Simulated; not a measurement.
Mo₃F (slab)

```cif
data_structure
_symmetry_space_group_name_H-M 'P 1'
_symmetry_Int_Tables_number 1
_cell_length_a 2.7370
_cell_length_b 2.7370
_cell_length_c 21.3082
_cell_angle_alpha 90.000
_cell_angle_beta 90.000
_cell_angle_gamma 109.471
_cell_volume 150.50
loop_
_atom_site_label
_atom_site_type_symbol
_atom_site_fract_x
_atom_site_fract_y
_atom_site_fract_z
_atom_site_occupancy
Mo1 Mo 0.50000 0.50000 0.18772 1
Mo2 Mo 0.00000 0.00000 0.28882 1
Mo3 Mo 0.50000 0.50000 0.38991 1
F1 F 0.50000 0.50000 0.57153 1
```

Not relaxed (largest force 0.4 eV/Å); spin-polarised.

Theory: DFT PBE, scalar-relativistic, plane waves, PAW.

Core electrons are frozen (PAW), and the valence fields are smoothed inside the atomic spheres.

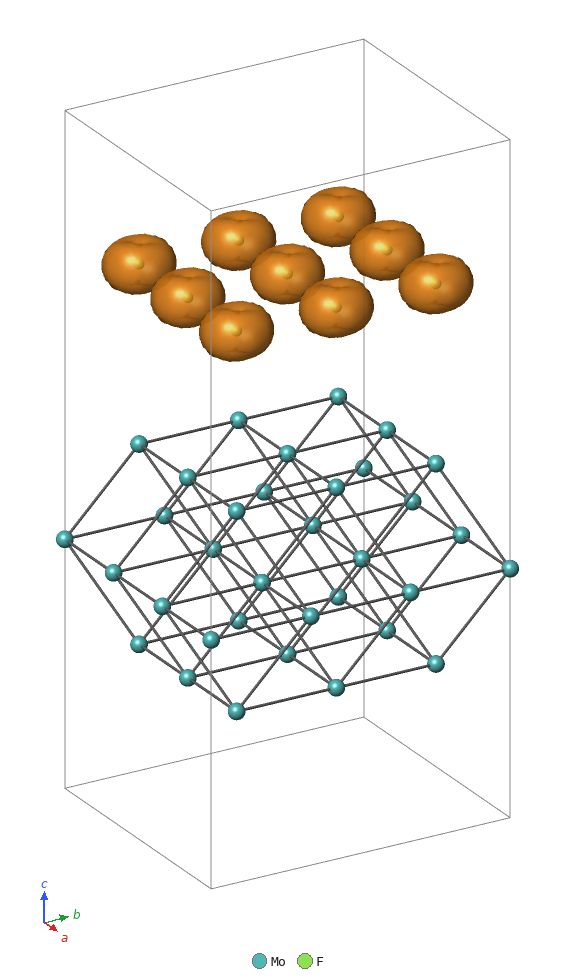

Figure 1. Isosurfaces of the magnetisation density (up minus down) at +0.1 (orange) and −0.1 e/Å³ (purple), seen slightly off an axis. Sticks mark near contacts.

Describe the spin distribution.

The spin density sits on F: +0.8 μB in one cell of 4 atoms: a single local moment. The cell of the calculation (4 atoms) carries 0.9 μB of net spin moment. Only one sign reaches the isovalue.

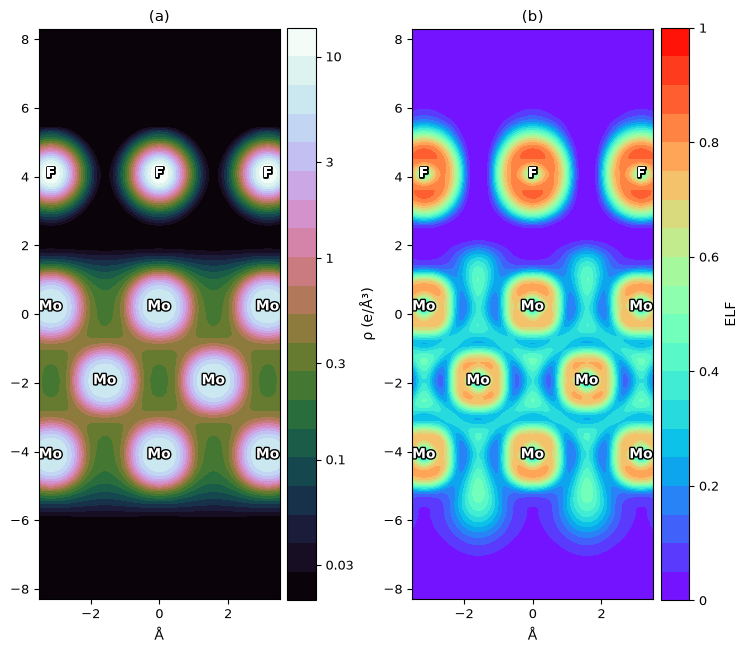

Figure 2. (a) valence pseudo-density; (b) electron localisation function on the (11̄0) plane of the calculation cell, a cut from vacuum to vacuum.

What does the map show?

- The section cuts through Mo and F sites.
- Mo–Mo (2.67 Å): the density is about 0.43 e/Å³ at the midpoint; the ELF is about 0.35 at the midpoint.
- The density dies away to nearly zero in the vacuum.
- The features right at Mo lie inside the PAW spheres, where the map follows smoothed inner orbitals and isn't to be read closely.

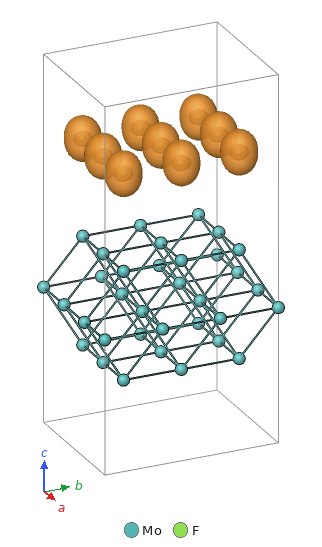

Figure 3. Isosurface of the ELF at 0.75 (orange), seen slightly off an axis. Core shells and regions of very low density are left out. Sticks mark near contacts.

Identify the bonds, lone pairs and shells in this picture.

The surface consists of one region wrapped around F (its valence shell), counted in one cell of 4 atoms. Counts are for one cell; the picture repeats the cell along the surface.


 F–F (2.74 Å): the ELF is about 0 at the midpoint: no localised pair shows between them.

Does the calculation make it a metal, or give it a gap?

It is metallic or semimetallic at this level of theory: no gap opens.

Run time: the PBE single point behind this (4 atoms in its input) took 58 s of wall time on one thread of Arm Neoverse V1, with a peak memory of 0.48 GiB. Launch command: `dft run input.yaml --threads 1 --pin off --max-ram 3072MiB --backend cpu --events-out ev --progress --plain --runs-dir out`. The host was shared with other jobs. The program was a development build.
